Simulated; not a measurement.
**Geometry relaxation, with input and output: Ti3InC**

- system: Ti3InC (5 atoms in the cell)
- method: DFT, PBE, plane waves, PAW, no spin polarisation

The structure derives from a Materials Project entry.

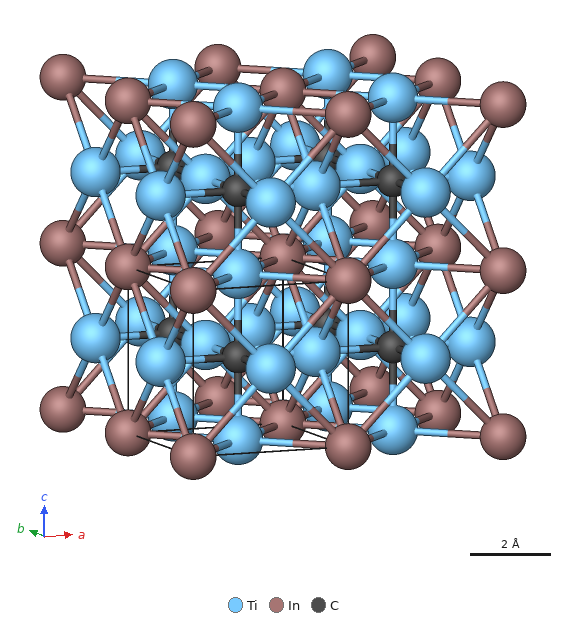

**Figure 1.** The structure as given in the input (ball-and-stick view of the cell of the calculation, repeated 2 × 2 × 2, seen slightly off an axis).

Input file:
```yaml
crystal:
  lattice:
    - [4.244644196, 0.0, 0.0]
    - [0.0, 4.244644196, 0.0]
    - [0.0, 0.0, 4.244644196]
  atoms:
    - { symbol: Ti, position: [0.5, 0.5, 0.0] }
    - { symbol: Ti, position: [0.5, 0.0, 0.5] }
    - { symbol: Ti, position: [0.0, 0.5, 0.5] }
    - { symbol: In, position: [0.0, 0.0, 0.0] }
    - { symbol: C, position: [0.5, 0.5, 0.5] }
basis:
  ecutwfc: 420
  ecutrho_ratio: 8
  xc_grid: 1
kpoints:
  mp_grid: { grid: [8, 8, 8] }
hamiltonian:
  xc: pbe
scf:
  occupations: { method: gaussian, width: 0.1 }
output:
  forces: true
  eigenvalues: true
  stress: true
relax:
  adjacent_minimum: "off"
  f_tol: 0.005
  max_steps: 80
  cell: { stress_tol: 0.05 }
```

Launched with:
```bash
dft run input.yaml --threads 2 --pin off --max-ram 5120MiB --backend cpu --events-out ev --progress --plain --runs-dir out
```

Output:
```
Engine: dft, aarch64-unknown-linux-gnu
Pseudopotentials: kind: paw
Pseudopotential: Ti, paw, valence charge 12, recommended cutoff 420 eV (normal), Ti.paw
Pseudopotential: In, paw, valence charge 13, recommended cutoff 420 eV (normal), In.paw
Pseudopotential: C, paw, valence charge 4, recommended cutoff 420 eV (normal), C.paw
Functional definition: PBE
  parameter kappa = 0.804
  parameter beta = 0.06672455060314922
  exchange = pbe_x(kappa = kappa, mu = beta*pi^2/3)
  correlation = pbe_c(beta = beta)
Crystal: 5 atoms, lattice volume = 76.476 Å³
Basis set: ecut = 420 eV, 1503 PW (Γ)
Bands: 32, of which v1, the nominal top of the filled ones, is band 27 counted from 1 (26 counted from 0)
Symmetry: 48 space group operations
Space group: Pm-3m (ITA 221), of the structure as read, at distance tolerance 4.2e-5 Å
k-points: 35 of 512
Non-local potential: Ti, projectors of the file, l = 0: 3, l = 1: 2, l = 2: 3, l = 3: 1
Non-local potential: In, projectors of the file, l = 0: 2, l = 1: 2, l = 2: 2, l = 3: 2
Non-local potential: C, projectors of the file, l = 0: 2, l = 1: 2, l = 2: 1
PAW form: soft (Blöchl's): semilocal exchange-correlation on the pseudo side does not see the compensation charge
PAW one-centre angular grid: Ti, 590 points (default); XC on 64 Gauss nodes
PAW one-centre angular grid: In, 590 points (default); XC on 64 Gauss nodes
PAW one-centre angular grid: C, 110 points (default); XC on 64 Gauss nodes
Initial density: superposition of atomic densities (neutral atoms: chi_scale 0, normalization atom), corrected by the library's trained network
Initial wavefunctions: pseudopotential atomic-orbital guess
Functional: x = pbe(κ = 0.804, μ = 0.2195149727645171), c = pbe(β = 0.06672455060314922)
SCF iter   1: F=—  HF=-13350.608352 eV  |F-HF|=—  |Δ(HF+E_count)|=         —  Δρ=6.48e-3  dr2=4.32e-2  ethr=1.77e-3  ⟨swp⟩=4.6  Hψ=4401  notcnv=0
preconditioner: auto → Kerker (q_TF=auto, 2.567 Å⁻¹)  [metal: Δε(μ)=0.017 eV  Ē_g=8.264 eV  σ=0.100 eV  W_gap=0.10  n_scr=26 (ndim 8)  ℏωp=22.9 eV  f_vac=0.000  D(μ)=3.74/eV (n_scr^D=32)]
SCF iter   2: F=—  HF=-13350.599645 eV  |F-HF|=—  |Δ(HF+E_count)|=   8.71e-3  Δρ=2.46e-3  dr2=6.06e-3  ethr=8.15e-5  ⟨swp⟩=2.0  Hψ=1524  notcnv=0  defer=1
SCF iter   3: F=—  HF=-13350.598424 eV  |F-HF|=—  |Δ(HF+E_count)|=   1.22e-3  Δρ=7.96e-4  dr2=6.80e-4  ethr=1.14e-5  ⟨swp⟩=2.0  Hψ=1260  notcnv=0  defer=2
SCF iter   4: F=—  HF=-13350.598289 eV  |F-HF|=—  |Δ(HF+E_count)|=   1.34e-4  Δρ=2.40e-4  dr2=6.50e-5  ethr=1.28e-6  ⟨swp⟩=2.0  Hψ=1319  notcnv=0  defer=2
SCF iter   5: F=—  HF=-13350.598279 eV  |F-HF|=—  |Δ(HF+E_count)|=   1.08e-5  Δρ=5.48e-5  dr2=1.94e-6  ethr=1.23e-7  ⟨swp⟩=2.0  Hψ=1394  notcnv=0  defer=2
SCF iter   6: F=-13350.598278 eV  HF=-13350.598278 eV  |F-HF|=1.08e-8  |Δ(HF+E_count)|=   5.97e-8  Δρ=9.33e-6  dr2=6.25e-8  ethr=1.89e-10  ⟨swp⟩=5.4  Hψ=4790  notcnv=0
SCF 1 converged in 6 iterations: F = -13350.598278 eV  dr2 = 6.25e-8
  greatest PAW one-centre occupation: 0.999 electrons in one spin orbital (limit 2), on the Ti atom at site 2 (counted from 0), in its partial waves of l = 0
relax step   1: F+E_penalty+E_count = -13350.59827847 eV  Δ(F+E_penalty+E_count) = +0.000e0 eV  max|allowed force component| = 3.010e-29 eV/Å  Δτ_max = 0.0000 Å  P = +0.168 GPa  Ω = 76.476 Å³  (6 SCF iters, dr2 threshold 1.00e-7 eV, accepted)
Crystal: 5 atoms, lattice volume = 76.588 Å³
Initial density: handed on by an earlier stage of this run
Initial wavefunctions: those handed on with the density
iter 1 solved again at ethr=1.51e-7 eV; its pass at ethr=3.10e-3 eV (dr2=8.00e-5 eV) is discarded
SCF iter   1: F=—  HF=-13350.598275 eV  |F-HF|=—  |Δ(HF+E_count)|=         —  Δρ=2.32e-4  dr2=8.34e-5  ethr=1.51e-7  ⟨swp⟩=2.9  Hψ=6135  notcnv=0
preconditioner: auto → Kerker (q_TF=auto, 2.566 Å⁻¹)  [metal: Δε(μ)=0.007 eV  Ē_g=8.291 eV  σ=0.100 eV  W_gap=0.04  n_scr=26 (ndim 8)  ℏωp=22.8 eV  f_vac=0.000  D(μ)=3.77/eV (n_scr^D=32)]
SCF iter   2: F=—  HF=-13350.598269 eV  |F-HF|=—  |Δ(HF+E_count)|=   5.16e-6  Δρ=7.93e-5  dr2=1.49e-5  ethr=1.51e-7  ⟨swp⟩=2.0  Hψ=1331  notcnv=0
SCF iter   3: F=—  HF=-13350.598258 eV  |F-HF|=—  |Δ(HF+E_count)|=   1.16e-5  Δρ=2.79e-5  dr2=1.70e-6  ethr=2.82e-8  ⟨swp⟩=2.0  Hψ=1403  notcnv=0
SCF iter   4: F=—  HF=-13350.598257 eV  |F-HF|=—  |Δ(HF+E_count)|=   5.34e-7  Δρ=1.08e-5  dr2=1.89e-7  ethr=3.20e-9  ⟨swp⟩=2.0  Hψ=1389  notcnv=0
iter 5 did not close the SCF: its close was put off for the readings that it lacked (scf_convergence_deferred on its scf_iter line)
SCF iter   5: F=-13350.598257 eV  HF=-13350.598257 eV  |F-HF|=2.08e-9  |Δ(HF+E_count)|=   6.34e-8  Δρ=2.68e-6  dr2=4.70e-9  ethr=3.56e-10  ⟨swp⟩=2.0  Hψ=1422  notcnv=0
SCF iter   6: F=-13350.598257 eV  HF=-13350.598257 eV  |F-HF|=5.64e-11  |Δ(HF+E_count)|=  2.18e-11  Δρ=4.75e-7  dr2=1.53e-10  ethr=8.87e-12  ⟨swp⟩=1.4  Hψ=3513  notcnv=0
SCF 2 converged in 6 iterations: F = -13350.598257 eV  dr2 = 1.53e-10
relax step   2: F+E_penalty+E_count = -13350.59825727 eV  Δ(F+E_penalty+E_count) = +2.120e-5 eV  max|allowed force component| = 4.470e-30 eV/Å  Δτ_max = 0.0000 Å  P = -0.048 GPa  Ω = 76.588 Å³  energy of the carried Pulay correction = -6.281e-5 eV  (6 SCF iters, dr2 threshold 7.02e-8 eV, accepted)
Initial wavefunctions: pseudopotential atomic-orbital guess (no wavefunctions were taken with the density)
iter 1 solved again at ethr=5.20e-9 eV; its pass at ethr=3.10e-3 eV (dr2=2.76e-6 eV) is discarded
SCF iter   1: F=—  HF=-13350.598336 eV  |F-HF|=—  |Δ(HF+E_count)|=         —  Δρ=4.30e-6  dr2=3.14e-9  ethr=5.20e-9  ⟨swp⟩=4.1  Hψ=8172  notcnv=0
preconditioner: auto → Kerker (q_TF=auto, 2.566 Å⁻¹)  [metal: Δε(μ)=0.007 eV  Ē_g=8.290 eV  σ=0.100 eV  W_gap=0.04  n_scr=26 (ndim 8)  ℏωp=22.8 eV  f_vac=0.000  D(μ)=3.77/eV (n_scr^D=32)]
SCF iter   2: F=—  HF=-13350.598336 eV  |F-HF|=—  |Δ(HF+E_count)|=   3.55e-9  Δρ=2.21e-6  dr2=5.58e-10  ethr=5.93e-12  ⟨swp⟩=2.5  Hψ=1894  notcnv=0
SCF iter   3: F=—  HF=-13350.598336 eV  |F-HF|=—  |Δ(HF+E_count)|=   1.07e-9  Δρ=5.58e-7  dr2=5.23e-11  ethr=1.05e-12  ⟨swp⟩=2.0  Hψ=1350  notcnv=0
iter 4 did not close the SCF: its close was put off for the readings that it lacked (scf_convergence_deferred on its scf_iter line)
SCF iter   4: F=-13350.598336 eV  HF=-13350.598336 eV  |F-HF|=1.82e-12  |Δ(HF+E_count)|=  6.55e-11  Δρ=6.51e-8  dr2=4.13e-12  ethr=1.00e-12  ⟨swp⟩=1.0  Hψ=1120  notcnv=0
iter 5 did not close the SCF: its close was put off for the readings that it lacked (scf_convergence_deferred on its scf_iter line)
SCF iter   5: F=-13350.598336 eV  HF=-13350.598336 eV  |F-HF|=3.64e-12  |Δ(HF+E_count)|=  1.82e-12  Δρ=2.55e-8  dr2=8.24e-13  ethr=1.00e-12  ⟨swp⟩=1.0  Hψ=1120  notcnv=0
iter 6 did not close the SCF: its close was put off for the readings that it lacked (scf_convergence_deferred on its scf_iter line)
SCF iter   6: F=-13350.598336 eV  HF=-13350.598336 eV  |F-HF|=0.00e0  |Δ(HF+E_count)|=  3.64e-12  Δρ=8.48e-9  dr2=7.33e-14  ethr=1.00e-12  ⟨swp⟩=1.0  Hψ=1120  notcnv=0
iter 7 did not close the SCF: its close was put off for the readings that it lacked (scf_convergence_deferred on its scf_iter line)
SCF iter   7: F=-13350.598336 eV  HF=-13350.598336 eV  |F-HF|=1.82e-12  |Δ(HF+E_count)|=  1.82e-12  Δρ=2.03e-9  dr2=2.61e-15  ethr=1.00e-12  ⟨swp⟩=1.0  Hψ=1120  notcnv=0
SCF iter   8: F=-13350.598336 eV  HF=-13350.598336 eV  |F-HF|=0.00e0  |Δ(HF+E_count)|=  1.82e-12  Δρ=4.86e-10  dr2=2.12e-16  ethr=1.00e-12  ⟨swp⟩=1.1  Hψ=2387  notcnv=0
SCF 3 converged in 8 iterations: F = -13350.598336 eV  dr2 = 2.12e-16
relax step   3: F+E_penalty+E_count = -13350.59833563 eV  Δ(F+E_penalty+E_count) = -7.837e-5 eV  max|allowed force component| = 2.687e-29 eV/Å  Δτ_max = 0.0000 Å  P = -0.048 GPa  Ω = 76.588 Å³  stress off target by 4.77e-2 GPa  SCF on the basis re-selected at this cell (its energy is not comparable with the rows above)  (8 SCF iters)
```

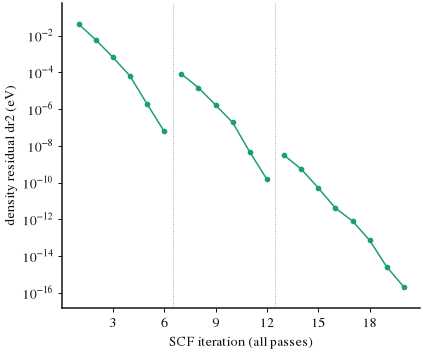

**Figure 2.** Convergence of the self-consistent field: density residual dr2 against the SCF iteration. The dotted lines part the SCF passes of the relaxation: geometry steps, rejected trials and re-solves on a re-selected basis. The passes take 6, 6 and 8 iterations.

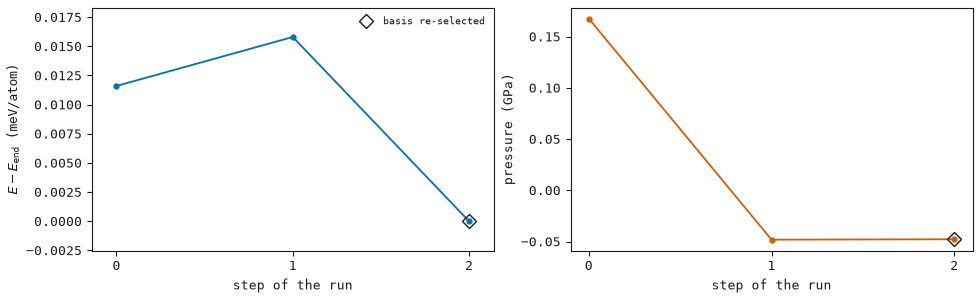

**Figure 3.** Progress of the relaxation, step by step (the first geometry is step 0 here and step 1 in the log). Over 1 geometry step the energy rises by next to nothing (0.0 meV per atom). All forces vanish by symmetry, so only the cell relaxes. The pressure goes from 0.17 to −0.05 GPa. No atom moves by more than 0.005 Å relative to the cell. Cell: a = b = c 4.245 → 4.247 Å (0.0 %). Volume +0.1 %. The space group stays Pm-3m (No. 221). A last SCF at the same geometry on a re-selected plane-wave basis shifts the energy by next to nothing (0.0 meV per atom).

```
basis re-selected at this cell: Δ(F+E_penalty+E_count) = -7.837e-5 eV, ΔP = +0.000 GPa vs the last step (what re-selecting the basis moved, of the pressure what is left beyond the Pulay correction that the steps carried, after the strain that the cell walked since its last selection, with what the two solves' SCF thresholds leave and, on support functions, any second-order correction that the steps lacked; it is no measure of the basis error at this ecutwfc). This SCF's stress stands 4.77e-2 GPa from its target on what of the cell is left free (relax.cell.stress_tol is 5.00e-2 GPa) and its largest allowed force component is 2.69e-29 eV/Å (relax.f_tol is 5.00e-3 eV/Å): within both
SCF converged after 8 iterations
Free energy (F): -13350.598336 eV
Harris-Foulkes:  -13350.598336 eV  (|F-HF|=0.00e0)
Internal energy: -13350.579477 eV  (E = F + TS)
E sigma→0 (E₀):  -13350.588906 eV
Entropy (-TS):   -0.018859 eV (-3.772 meV/atom)
Fermi energy:    13.826642 eV
--- Per-component energies (eV) ---
  E_band       = -419.634197
  E_kinetic    = 1151.885905
  E_local      = -3421.902881  (includes V_loc(G=0)·N_el)
  E_nonlocal   = 415.341684
  E_hartree    = 1392.340656
  E_xc         = -558.857661
  E_vxc        = -529.035558  (∫ρ·V_xc dr)
  E_paw        = -7395.500348  (= ΣΔE_a)
  E_vpaw       = -820.604641  (= ΣTr[D̂ρ^β])
  E_aug_tail   = -0.000018  (compensation charges beyond the density's cutoff)
  E_ewald      = -4933.886814
  E_smearing   = -0.018859  (= −TS)
  E_closure    = -0.000000  (closes the sum)
  Σ components = -13350.598336   (vs F -13350.598336, Δ=0.00e0)
--- Forces (eV/Å), atoms counted from 1 ---
  atom   1  Ti     0.00000000    -0.00000000     0.00000000
  atom   2  Ti    -0.00000000    -0.00000000    -0.00000000
  atom   3  Ti     0.00000000    -0.00000000    -0.00000000
  atom   4  In     0.00000000     0.00000000     0.00000000
  atom   5  C     -0.00000000    -0.00000000     0.00000000
  max |Σ_I F_I| component: 2.34e-29 eV/Å
--- Stress (GPa, compression-positive) ---
       -0.047694       0.000000       0.000000
        0.000000      -0.047694       0.000000
        0.000000       0.000000      -0.047694
  P = ⅓ Tr σ = -0.0477 GPa (-0.477 kbar)
--- Band table (eV; the first three rows and the last of 35) ---
  k-point 0: bands = ["-43.2070", "-43.1183", "-43.1183", "-19.6234", "-19.6234", "-19.6234", "-19.4332", "-19.4332", "-19.4332", "-19.2534", "-19.2534", "-19.2534", "-0.4095", "-0.4095", "-0.3945", "-0.3945", "-0.3945", "2.1226", "6.3971", "11.7798", "11.7798", "11.7798", "12.3827", "12.3827", "12.5090", "12.5090", "12.5090", "15.2099", "15.2099", "15.2099", "15.8060", "15.8060"]
  k-point 1: bands = ["-43.2040", "-43.1213", "-43.1182", "-19.6158", "-19.6158", "-19.6121", "-19.4356", "-19.4356", "-19.4341", "-19.2679", "-19.2589", "-19.2589", "-0.4066", "-0.4002", "-0.3939", "-0.3926", "-0.3926", "2.2200", "6.4851", "11.2367", "11.6749", "11.6749", "12.4235", "12.4995", "12.5065", "12.5065", "12.5435", "15.0141", "15.0780", "15.0780", "15.1430", "15.8047"]
  k-point 2: bands = ["-43.1956", "-43.1296", "-43.1182", "-19.5950", "-19.5950", "-19.5799", "-19.4432", "-19.4432", "-19.4365", "-19.3078", "-19.2726", "-19.2726", "-0.3998", "-0.3924", "-0.3880", "-0.3880", "-0.3778", "2.4763", "6.7039", "10.3975", "11.4749", "11.4749", "11.9240", "12.4339", "12.4339", "12.6338", "12.8258", "14.4275", "14.9757", "15.0236", "15.0236", "15.7827"]
  k-point 34: bands = ["-43.1474", "-43.1474", "-43.1474", "-19.7586", "-19.6135", "-19.6135", "-19.6135", "-19.3219", "-19.3219", "-19.3219", "-19.2059", "-19.2059", "-0.4212", "-0.4212", "-0.4212", "-0.3171", "-0.3171", "4.5009", "8.1147", "8.7828", "8.7828", "8.7828", "12.1408", "12.1408", "12.1408", "14.1206", "14.1206", "14.1206", "14.1662", "14.1662", "14.1662", "15.6062"]
--- Relaxed structure (2 steps of the walk, 2 accepted, 1 SCFs on fresh bases) ---
  F+E_penalty+E_count = -13350.59833563 eV   max|allowed force component| = 2.687e-29 eV/Å   (the final SCF, on the basis selected at the relaxed cell)
  cell:  # Å, volume = 76.5875 Å³
    - [4.246710389646584, -1.6049416203226965e-35, 0.0]
    - [-1.6049416203226965e-35, 4.246710389646584, -1.6049416203226965e-35]
    - [1.6049416203226965e-35, -1.6049416203226965e-35, 4.246710389646584]
  atoms:
    - { symbol: Ti, position: [0.5, 0.5, -2.9539829087647114e-39] }
    - { symbol: Ti, position: [0.5, 4.061726499551453e-38, 0.5] }
    - { symbol: Ti, position: [-1.5360711125576165e-37, 0.5, 0.5] }
    - { symbol: In, position: [2.0087083779599616e-37, -7.384957271911622e-39, 1.1815931635058598e-38] }
    - { symbol: C, position: [0.5, 0.5, 0.5] }
```

Trajectory as extended XYZ (Å, eV, eV/Å), 3 frames, from step=1 to step=3:
```
5
Lattice="4.2446 0.0000 0.0000 0.0000 4.2446 0.0000 0.0000 0.0000 4.2446" Properties=species:S:1:pos:R:3:forces:R:3 step=1 energy=-13350.59828 pressure_GPa=0.17
Ti    2.1223    2.1223    0.0000    0.0000   0.0000   0.0000
Ti    2.1223    0.0000    2.1223    0.0000   0.0000   0.0000
Ti    0.0000    2.1223    2.1223    0.0000   0.0000   0.0000
In    0.0000    0.0000    0.0000    0.0000   0.0000   0.0000
C     2.1223    2.1223    2.1223    0.0000   0.0000   0.0000
5
Lattice="4.2467 0.0000 0.0000 0.0000 4.2467 0.0000 0.0000 0.0000 4.2467" Properties=species:S:1:pos:R:3:forces:R:3 step=2 energy=-13350.59826 pressure_GPa=-0.05
Ti    2.1234    2.1234    0.0000    0.0000   0.0000   0.0000
Ti    2.1234    0.0000    2.1234    0.0000   0.0000   0.0000
Ti    0.0000    2.1234    2.1234    0.0000   0.0000   0.0000
In    0.0000    0.0000    0.0000    0.0000   0.0000   0.0000
C     2.1234    2.1234    2.1234    0.0000   0.0000   0.0000
5
Lattice="4.2467 0.0000 0.0000 0.0000 4.2467 0.0000 0.0000 0.0000 4.2467" Properties=species:S:1:pos:R:3:forces:R:3 step=3 energy=-13350.59834 pressure_GPa=-0.05
Ti    2.1234    2.1234    0.0000    0.0000   0.0000   0.0000
Ti    2.1234    0.0000    2.1234    0.0000   0.0000   0.0000
Ti    0.0000    2.1234    2.1234    0.0000   0.0000   0.0000
In    0.0000    0.0000    0.0000    0.0000   0.0000   0.0000
C     2.1234    2.1234    2.1234    0.0000   0.0000   0.0000
```

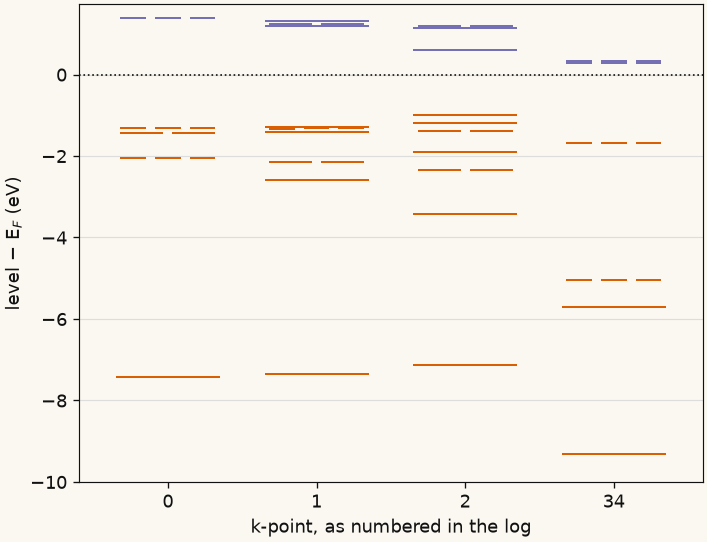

**Figure 4.** Kohn–Sham levels near the Fermi level (dotted) at the few k-points that the log prints; levels within 0.02 eV of each other stand side by side. The system is metallic on the full mesh.

Results in brief:

| quantity | value |
| --- | --- |
| outcome | converged |
| space group (tolerance 0.01 Å) | Pm-3m (221) |
| electrons treated | 53 |
| free energy | −13350.5983 eV |
| Fermi energy | 13.827 eV |
| gap on the k-point mesh | none (metallic) |
| pressure | −0.05 GPa |
| final volume | 76.59 Å³ |
| largest force (length of the vector) at the end | under 0.001 eV/Å |
| final cell | a = 4.247 Å, b = 4.247 Å, c = 4.247 Å, α = 90.00°, β = 90.00°, γ = 90.00° |
| hardware | 2 threads of Arm Neoverse V1, 24 GiB of memory available, shared host |
| wall time | 12 s (CPU time 21 s) |
| peak memory | 0.45 GiB |

Notes:

Settings chosen away from the usual ones: basis.ecutrho_ratio set to 8; basis.xc_grid set to 1.
